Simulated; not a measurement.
# BeS: what the settings do to the optical spectrum

How far do the settings move the optical read-outs of BeS? The cell comes from an older database entry, whose edges can differ from later determinations, mostly by under a per cent.

Main program and level: unnamed code; DFT, PBEsol, plane-wave PAW, default files, scalar-relativistic, independent-particle optical response without local fields.

The database entry behind the starting cell differs from later determinations by our own check (0.1 to 0.3 % short, probably kX units), so it need not match the best structure at ambient conditions.

## 1. The starting structure

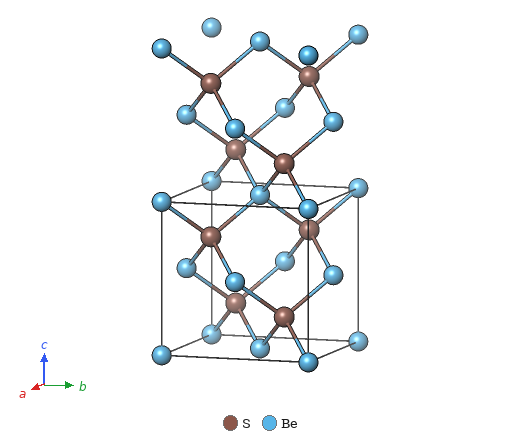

Start, viewed slightly off an axis; sulfur brown, beryllium blue. 1×1×2 cells are drawn. This picture shows the conventional cell, with its axes. Bonds to atoms that aren't drawn are left out. Some periodic images of atoms are drawn too.

## 2. Spectrum

The spectrum is a sum over vertical transitions between filled and empty bands at the fixed density, so many empty bands are needed.

The input, input.yaml:

```yaml
crystal:
  lattice:
    - [0.0, 2.425, 2.425]
    - [2.425, 0.0, 2.425]
    - [2.425, 2.425, 0.0]
  atoms:
    - { symbol: S, position: [0.75, 0.75, 0.75] }
    - { symbol: Be, position: [0.0, 0.0, 0.0] }
kpoints:
  mp_grid: { grid: [9, 9, 9] }
scf:
  occupations: { method: fixed }
hamiltonian:
  xc: pbesol
  pseudopotentials: { kind: paw }
output:
  optics:
    e_range: [0, 14]
    de: 0.05
    sigma: 0.1
    nscf_kmesh: { grid: [8, 8, 8] }
    bands: { spectra_wanted_up_to: 14 }
```

Run with:

```console
$ dft run input.yaml --threads 4 --pin off --max-ram 8192MiB --backend cpu --events-out ev --progress --plain --runs-dir out
```

Numbers of over 12 decimals in the logs are rounded to 6 here.

The program printed:

```text
[...]
Crystal: 2 atoms, lattice volume = 28.521 Å³
Basis set: ecut = 420 eV, 537 PW (Γ)
Bands: 8, of which v1, the nominal top of the filled ones, is band 4 counted from 1 (3 counted from 0)
[...]
Space group: F-43m (ITA 216), of the structure as read, at distance tolerance 3.1e-5 Å
k-points: 35 of 729 (time reversal used)
[...]
preconditioner: auto → none  [insulator: Δε(μ)=2.980 eV  Ē_g=12.694 eV  n_scr=0 (ndim 8)  ℏωp=19.7 eV  f_vac=0.000  ε∞_Penn≈3.4]
[...]
SCF 1 converged in 8 iterations: F = -977.443607 eV  dr2 = 2.39e-12
[...]
SCF converged after 8 iterations
Free energy (F): -977.443607 eV
[...]
Fermi energy:    5.301457 eV
[...]
(head of the table of spectra)
# eps_inf(xx yy zz) = 5.876470 5.876470 5.876470
# eps_inf_bands = all
# eps_inf_summed_bands(xx yy zz) = 5.862611 5.862611 5.862611
# eps_inf_completed(xx yy zz) = 5.876470 5.876470 5.876470
# k_sum = mesh_cells
# eps2_relative_error = 0.0019
# eps_inf_relative_error = 0.0040
# f_sum_n_eff(xx yy zz) = 6.791465 6.791465 6.791465 of n_electrons = 8.000000
# f_sum_n_eff_momentum_only(xx yy zz) = 8.844577 8.844577 8.844577
# n_bands = 15
# n_bands_set_by = photon_energy
# valid_up_to_ev = 21.080794
# evaluated_top_ev = 38.250000
# all_electron_strengths = true
# band_completion = completed
# lanczos_steps = 5
# wanted_up_to_ev = 14.000000
# change_inside_cells = 0.0000 (estimated)
```

Elapsed: 4.3 s, on 4 threads of Intel Xeon at 2.50GHz (Skylake/Cascade Lake), shared host; peak memory 0.44 GiB; 14 s of CPU time.

This step gave:

| Property | Result |
| --- | --- |
| electronic dielectric constant ε∞, mean over x, y and z (by symmetry where fewer were run) | 5.876 |
| absorption onset, first axis (α over 10⁴ cm⁻¹, or the direct gap if that lies higher) | 5.583 eV |
| main peak of Im epsilon, first axis | 6.855 eV |
| least direct gap on the mesh | 5.583 eV |
| bands summed | 15 |
| spectra valid up to | 21.08 eV |
| program's estimate of the k-sum error in Im epsilon | 0.19 % |
| electrons in the f-sum | 6.791 |

The Im ε, any direction has structure finer than the step of the table below, so its rows give means over 1 eV, whole bins alone (the curve runs from 0 to 14 eV). Peaks (eV: height): 6.8: 26.8.

Table of Im ε, any direction by photon energy; means over each step:

```csv
photon energy (eV),"Im ε, any direction"
4,0
5,0.0611
6,10.6
7,19.1
8,11.0
9,5.98
10,3.39
11,2.38
12,1.85
13,1.46
```

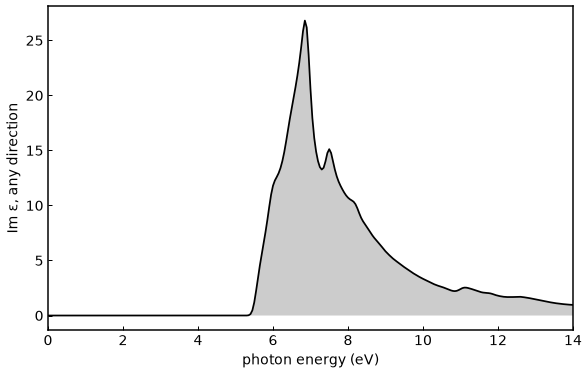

Im ε, any direction, plotted against photon energy.

## 3. Scissors of 0.4 eV

The gap is opened by hand; the transitions move up and the static response falls.

input.yaml, as its differences from that of step 2:

```diff
@@ -20,2 +20,3 @@
     sigma: 0.1
+    scissors: 0.4
     nscf_kmesh: { grid: [8, 8, 8] }
```

The program printed:

```text
[...]
Crystal: 2 atoms, lattice volume = 28.521 Å³
Basis set: ecut = 420 eV, 537 PW (Γ)
Bands: 8, of which v1, the nominal top of the filled ones, is band 4 counted from 1 (3 counted from 0)
[...]
k-points: 35 of 729 (time reversal used)
[...]
SCF 1 converged in 8 iterations: F = -977.443607 eV  dr2 = 2.39e-12
[...]
SCF converged after 8 iterations
Free energy (F): -977.443607 eV
[...]
Fermi energy:    5.301457 eV
[...]
(head of the table of spectra)
# eps_inf(xx yy zz) = 5.629204 5.629204 5.629204
# eps_inf_bands = all
# eps_inf_summed_bands(xx yy zz) = 5.615471 5.615471 5.615471
# eps_inf_completed(xx yy zz) = 5.629204 5.629204 5.629204
# k_sum = mesh_cells
# eps2_relative_error = 0.0019
# eps_inf_relative_error = 0.0040
# f_sum_n_eff(xx yy zz) = 6.791465 6.791465 6.791465 of n_electrons = 8.000000
# f_sum_n_eff_momentum_only(xx yy zz) = 8.844577 8.844577 8.844577
# n_bands = 15
# n_bands_set_by = photon_energy
# valid_up_to_ev = 21.480794
# evaluated_top_ev = 38.650000
# all_electron_strengths = true
# band_completion = completed
# lanczos_steps = 5
# wanted_up_to_ev = 14.000000
# change_inside_cells = 0.0000 (estimated)
```

It took 4.7 s on 4 threads; peak memory 0.44 GiB; 15 s of CPU time.

This step gave:

- electronic dielectric constant ε∞, mean over x, y and z (by symmetry where fewer were run): 5.629
- absorption onset, first axis (α over 10⁴ cm⁻¹, or the direct gap if that lies higher): 5.983 eV
- main peak of Im epsilon, first axis: 7.255 eV
- least direct gap on the mesh: 5.983 eV
- spectra valid up to: 21.48 eV

The Im ε has structure finer than the step of the table below, so its rows give means over 1 eV, whole bins alone (the curve runs from 0 to 14 eV). Peaks (eV: height): base run 6.8: 26.8; scissors of 0.4 eV 7.2: 26.8.

The runs together. Table of Im ε by photon energy; means over each step:

```csv
photon energy (eV),base run,scissors of 0.4 eV
4,0,0
5,0.0611,0
6,10.6,4.58
7,19.1,19.5
8,11.0,13.0
9,5.98,7.74
10,3.39,4.21
11,2.38,2.57
12,1.85,2.14
13,1.46,1.63
```

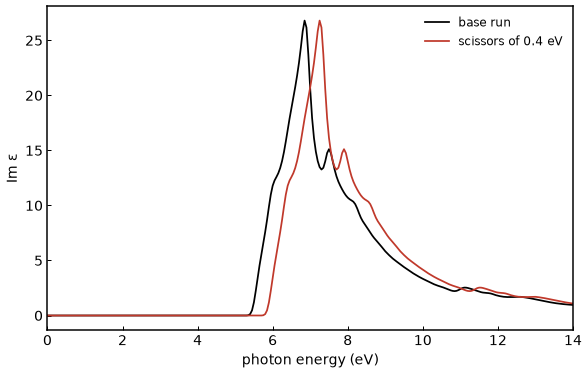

Im ε, plotted against photon energy.

ε∞ goes from 5.88 to 5.63, the least direct gap goes from 5.58 to 5.98 eV, the onset goes from 5.58 to 5.98 eV and the main peak goes from 6.86 to 7.26 eV, at about the same cost.

## 4. Scissors of 0.8 eV

input.yaml, as its differences from that of step 3:

```diff
@@ -20,3 +20,3 @@
     sigma: 0.1
-    scissors: 0.4
+    scissors: 0.8
     nscf_kmesh: { grid: [8, 8, 8] }
```

The program printed:

```text
[...]
Crystal: 2 atoms, lattice volume = 28.521 Å³
Basis set: ecut = 420 eV, 537 PW (Γ)
Bands: 8, of which v1, the nominal top of the filled ones, is band 4 counted from 1 (3 counted from 0)
[...]
k-points: 35 of 729 (time reversal used)
[...]
SCF 1 converged in 8 iterations: F = -977.443607 eV  dr2 = 2.39e-12
[...]
SCF converged after 8 iterations
Free energy (F): -977.443607 eV
[...]
Fermi energy:    5.301457 eV
[...]
(head of the table of spectra)
# eps_inf(xx yy zz) = 5.406872 5.406872 5.406872
# eps_inf_bands = all
# eps_inf_summed_bands(xx yy zz) = 5.391391 5.391391 5.391391
# eps_inf_completed(xx yy zz) = 5.406872 5.406872 5.406872
# k_sum = mesh_cells
# eps2_relative_error = 0.0019
# eps_inf_relative_error = 0.0042
# f_sum_n_eff(xx yy zz) = 6.766190 6.766190 6.766190 of n_electrons = 8.000000
# f_sum_n_eff_momentum_only(xx yy zz) = 8.788293 8.788293 8.788293
# n_bands = 14
# n_bands_set_by = photon_energy
# valid_up_to_ev = 16.840456
# evaluated_top_ev = 36.200000
# all_electron_strengths = true
# band_completion = completed
# lanczos_steps = 5
# wanted_up_to_ev = 14.000000
# change_inside_cells = 0.0001 (estimated)
```

It took 4.6 s on 4 threads; peak memory 0.43 GiB; 14 s of CPU time.

Read-outs, printed or worked out from the files:

```
electronic dielectric constant ε∞, mean over x, y and z (by symmetry where fewer were run) : 5.407
absorption onset, first axis (α over 10⁴ cm⁻¹, or the direct gap if that lies higher)      : 6.383 eV
main peak of Im epsilon, first axis                                                        : 7.655 eV
least direct gap on the mesh                                                               : 6.383 eV
bands summed                                                                               : 14
spectra valid up to                                                                        : 16.84 eV
electrons in the f-sum                                                                     : 6.766
```

The Im ε has structure finer than the step of the table below, so its rows give means over 1 eV, whole bins alone (the curve runs from 0 to 14 eV). Peaks (eV: height): base run 6.8: 26.8; scissors of 0.8 eV 7.7: 26.8.

The runs together. Table of Im ε by photon energy; means over each step:

```csv
photon energy (eV),base run,scissors of 0.8 eV
4,0,0
5,0.0611,0
6,10.6,0.742
7,19.1,14.1
8,11.0,17.7
9,5.98,9.75
10,3.39,5.30
11,2.38,3.05
12,1.85,2.31
13,1.46,1.77
```

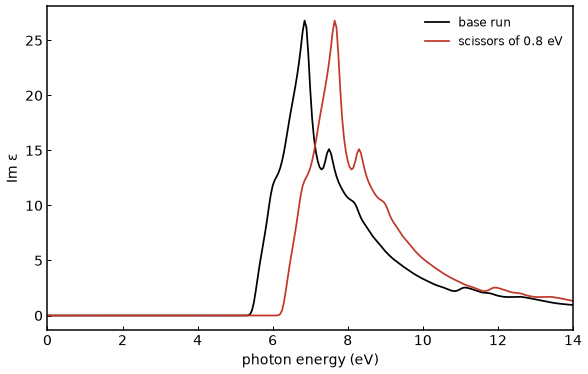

Im ε against photon energy.

ε∞ goes from 5.88 to 5.41, the least direct gap goes from 5.58 to 6.38 eV, the onset goes from 5.58 to 6.38 eV and the main peak goes from 6.86 to 7.66 eV, at about the same cost.

## 5. Scissors of 1.2 eV

input.yaml, as its differences from that of step 4:

```diff
@@ -20,3 +20,3 @@
     sigma: 0.1
-    scissors: 0.8
+    scissors: 1.2
     nscf_kmesh: { grid: [8, 8, 8] }
```

The program printed:

```text
[...]
Crystal: 2 atoms, lattice volume = 28.521 Å³
Basis set: ecut = 420 eV, 537 PW (Γ)
Bands: 8, of which v1, the nominal top of the filled ones, is band 4 counted from 1 (3 counted from 0)
[...]
k-points: 35 of 729 (time reversal used)
[...]
SCF 1 converged in 8 iterations: F = -977.443607 eV  dr2 = 2.39e-12
[...]
SCF converged after 8 iterations
Free energy (F): -977.443607 eV
[...]
Fermi energy:    5.301457 eV
[...]
(head of the table of spectra)
# eps_inf(xx yy zz) = 5.205396 5.205396 5.205396
# eps_inf_bands = all
# eps_inf_summed_bands(xx yy zz) = 5.190067 5.190067 5.190067
# eps_inf_completed(xx yy zz) = 5.205396 5.205396 5.205396
# k_sum = mesh_cells
# eps2_relative_error = 0.0019
# eps_inf_relative_error = 0.0042
# f_sum_n_eff(xx yy zz) = 6.766190 6.766190 6.766190 of n_electrons = 8.000000
# f_sum_n_eff_momentum_only(xx yy zz) = 8.788293 8.788293 8.788293
# n_bands = 14
# n_bands_set_by = photon_energy
# valid_up_to_ev = 17.240456
# evaluated_top_ev = 36.600000
# all_electron_strengths = true
# band_completion = completed
# lanczos_steps = 5
# wanted_up_to_ev = 14.000000
# change_inside_cells = 0.0000 (estimated)
```

It took 3.9 s on 4 threads; peak memory 0.43 GiB.

This step gave:

| Property | Result |
| --- | --- |
| electronic dielectric constant ε∞, mean over x, y and z (by symmetry where fewer were run) | 5.205 |
| absorption onset, first axis (α over 10⁴ cm⁻¹, or the direct gap if that lies higher) | 6.783 eV |
| main peak of Im epsilon, first axis | 8.055 eV |
| least direct gap on the mesh | 6.783 eV |
| spectra valid up to | 17.24 eV |

The Im ε has structure finer than the step of the table below, so its rows give means over 1 eV, whole bins alone (the curve runs from 0 to 14 eV). Peaks (eV: height): base run 6.8: 26.8; scissors of 1.2 eV 8.1: 26.8.

The runs together. The Im ε by photon energy; means over each step:

```csv
photon energy (eV),base run,scissors of 1.2 eV
4,0,0
5,0.0611,0
6,10.6,8.1e-5
7,19.1,7.29
8,11.0,19.6
9,5.98,12.1
10,3.39,6.77
11,2.38,3.78
12,1.85,2.47
13,1.46,1.98
```

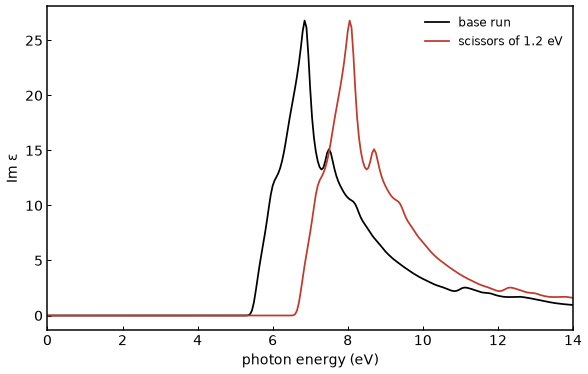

Im ε, plotted against photon energy.

ε∞ goes from 5.88 to 5.21, the least direct gap goes from 5.58 to 6.78 eV, the onset goes from 5.58 to 6.78 eV and the main peak goes from 6.86 to 8.06 eV, at about the same cost.

## 6. Scissors of 1.6 eV

A scissors shift moves all empty bands up rigidly, as a cheap stand-in for the quasiparticle correction.

input.yaml, as its differences from that of step 5:

```diff
@@ -20,3 +20,3 @@
     sigma: 0.1
-    scissors: 1.2
+    scissors: 1.6
     nscf_kmesh: { grid: [8, 8, 8] }
```

The program printed:

```text
[...]
Crystal: 2 atoms, lattice volume = 28.521 Å³
Basis set: ecut = 420 eV, 537 PW (Γ)
Bands: 8, of which v1, the nominal top of the filled ones, is band 4 counted from 1 (3 counted from 0)
[...]
k-points: 35 of 729 (time reversal used)
[...]
SCF 1 converged in 8 iterations: F = -977.443607 eV  dr2 = 2.39e-12
[...]
SCF converged after 8 iterations
Free energy (F): -977.443607 eV
[...]
Fermi energy:    5.301457 eV
[...]
(head of the table of spectra)
# eps_inf(xx yy zz) = 5.022091 5.022091 5.022091
# eps_inf_bands = all
# eps_inf_summed_bands(xx yy zz) = 5.006910 5.006910 5.006910
# eps_inf_completed(xx yy zz) = 5.022091 5.022091 5.022091
# k_sum = mesh_cells
# eps2_relative_error = 0.0019
# eps_inf_relative_error = 0.0042
# f_sum_n_eff(xx yy zz) = 6.766190 6.766190 6.766190 of n_electrons = 8.000000
# f_sum_n_eff_momentum_only(xx yy zz) = 8.788293 8.788293 8.788293
# n_bands = 14
# n_bands_set_by = photon_energy
# valid_up_to_ev = 17.640456
# evaluated_top_ev = 37.000000
# all_electron_strengths = true
# band_completion = completed
# lanczos_steps = 5
# wanted_up_to_ev = 14.000000
# change_inside_cells = 0.0000 (estimated)
```

Wall time 4.5 s (4 threads); peak memory 0.43 GiB.

Read-outs, printed or worked out from the files:

| Item | Value |
| --- | --- |
| electronic dielectric constant ε∞, mean over x, y and z (by symmetry where fewer were run) | 5.022 |
| absorption onset, first axis (α over 10⁴ cm⁻¹, or the direct gap if that lies higher) | 7.183 eV |
| main peak of Im epsilon, first axis | 8.455 eV |
| least direct gap on the mesh | 7.183 eV |
| spectra valid up to | 17.64 eV |

The Im ε has structure finer than the step of the table below, so its rows give means over 1 eV, whole bins alone (the curve runs from 0 to 14 eV). Peaks (eV: height): base run 6.8: 26.8; scissors of 1.6 eV 8.4: 26.8.

The runs together. Table of Im ε by photon energy; means over each step:

```csv
photon energy (eV),base run,scissors of 1.6 eV
4,0,0
5,0.0611,0
6,10.6,0
7,19.1,2.27
8,11.0,17.6
9,5.98,15.0
10,3.39,8.72
11,2.38,4.71
12,1.85,2.76
13,1.46,2.25
```

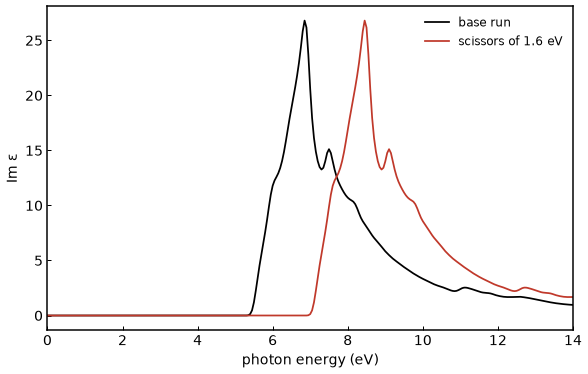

Im ε against photon energy.

ε∞ goes from 5.88 to 5.02, the least direct gap goes from 5.58 to 7.18 eV, the onset goes from 5.58 to 7.18 eV and the main peak goes from 6.86 to 8.46 eV, at about the same cost.

## 7. Scissors of 2 eV

input.yaml, as its differences from that of step 6:

```diff
@@ -20,3 +20,3 @@
     sigma: 0.1
-    scissors: 1.6
+    scissors: 2.0
     nscf_kmesh: { grid: [8, 8, 8] }
```

The program printed:

```text
[...]
Crystal: 2 atoms, lattice volume = 28.521 Å³
Basis set: ecut = 420 eV, 537 PW (Γ)
Bands: 8, of which v1, the nominal top of the filled ones, is band 4 counted from 1 (3 counted from 0)
[...]
k-points: 35 of 729 (time reversal used)
[...]
SCF 1 converged in 8 iterations: F = -977.443607 eV  dr2 = 2.39e-12
[...]
SCF converged after 8 iterations
Free energy (F): -977.443607 eV
[...]
Fermi energy:    5.301457 eV
[...]
(head of the table of spectra)
# eps_inf(xx yy zz) = 4.854359 4.854359 4.854359
# eps_inf_bands = all
# eps_inf_summed_bands(xx yy zz) = 4.836161 4.836161 4.836161
# eps_inf_completed(xx yy zz) = 4.854359 4.854359 4.854359
# k_sum = mesh_cells
# eps2_relative_error = 0.0019
# eps_inf_relative_error = 0.0045
# f_sum_n_eff(xx yy zz) = 6.721630 6.721630 6.721630 of n_electrons = 8.000000
# f_sum_n_eff_momentum_only(xx yy zz) = 8.690433 8.690433 8.690433
# n_bands = 13
# n_bands_set_by = photon_energy
# valid_up_to_ev = 18.040456
# evaluated_top_ev = 36.200000
# all_electron_strengths = true
# band_completion = completed
# lanczos_steps = 5
# wanted_up_to_ev = 14.000000
# change_inside_cells = 0.0001 (estimated)
```

Elapsed: 4.4 s, on 4 threads; peak memory 0.42 GiB.

Numbers from this step:

* electronic dielectric constant ε∞, mean over x, y and z (by symmetry where fewer were run): 4.854
* absorption onset, first axis (α over 10⁴ cm⁻¹, or the direct gap if that lies higher): 7.583 eV
* main peak of Im epsilon, first axis: 8.855 eV
* least direct gap on the mesh: 7.583 eV
* bands summed: 13
* spectra valid up to: 18.04 eV
* electrons in the f-sum: 6.722

The Im ε has structure finer than the step of the table below, so its rows give means over 1 eV, whole bins alone (the curve runs from 0 to 14 eV). Peaks (eV: height): base run 6.8: 26.8; scissors of 2 eV 8.8: 26.8.

The runs together. The Im ε by photon energy; means over each step:

```csv
photon energy (eV),base run,scissors of 2 eV
4,0,0
5,0.0611,0
6,10.6,0
7,19.1,0.0611
8,11.0,10.6
9,5.98,19.1
10,3.39,11.0
11,2.38,5.98
12,1.85,3.39
13,1.46,2.38
```

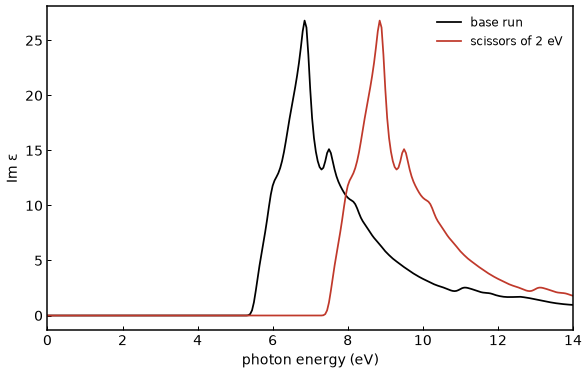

Im ε against photon energy.

ε∞ goes from 5.88 to 4.85, the least direct gap goes from 5.58 to 7.58 eV, the onset goes from 5.58 to 7.58 eV and the main peak goes from 6.86 to 8.86 eV, at about the same cost.

## 8. The ladder

Times are for 4 threads of Intel Xeon at 2.50GHz (Skylake/Cascade Lake), shared host. The series side by side:

```csv
no.,run,"electronic dielectric constant ε∞, mean over x, y and z (by symmetry where fewer were run)","absorption onset, first axis (α over 10⁴ cm⁻¹, or the direct gap if that lies higher) (eV)","main peak of Im epsilon, first axis (eV)",time,memory (GiB)
1,spectrum,5.876,5.583,6.855,4.3 s,0.44
2,scissors of 0.4 eV,5.629,5.983,7.255,4.7 s,0.44
3,scissors of 0.8 eV,5.407,6.383,7.655,4.6 s,0.43
4,scissors of 1.2 eV,5.205,6.783,8.055,3.9 s,0.43
5,scissors of 1.6 eV,5.022,7.183,8.455,4.5 s,0.43
6,scissors of 2 eV,4.854,7.583,8.855,4.4 s,0.42
```

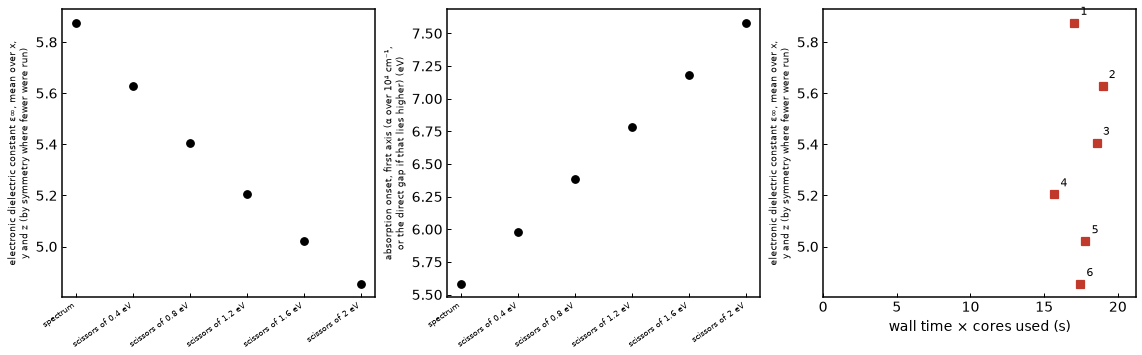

The series as plots; the last panel sets the first result against cost, with the runs numbered as in the table.

## 9. What came out

```
electronic dielectric constant ε∞, mean over x, y and z (by symmetry where fewer were run) (independent particles) : 5.88
absorption onset, first axis (α over 10⁴ cm⁻¹, or the direct gap if that lies higher)                              : 5.58 eV
main peak of Im epsilon, first axis                                                                                : 6.86 eV
```

What this shows: ε∞ moves most in “scissors of 2 eV” (-17 %), “scissors of 1.6 eV” (-15 %) and “scissors of 1.2 eV” (-11 %). Lines 0.1 eV wide carry a tail of absorption under the direct gap, past the threshold already at 5.40 eV. Across the runs of step 8 the electronic dielectric constant ε∞, mean over x, y and z (by symmetry where fewer were run) runs from 4.85 (scissors of 2 eV) to 5.88 (spectrum). Excitons and phonon-assisted transitions are missing, and so are local fields; PBEsol gaps are as a rule too small, which pulls the onset down and ε∞ up. In the base run ε includes the program's bounded estimate of what the bands above those summed add.

[Logs are printed without paths, hosts, clocks, repeated set-up lines and the standing remarks that a program may print on its own settings, such as how far it seeks lower states.]

[Hosts, paths, dates, database ids (printed as entryN), source tags and the programs' standing remarks are cut or masked in the printed files.]
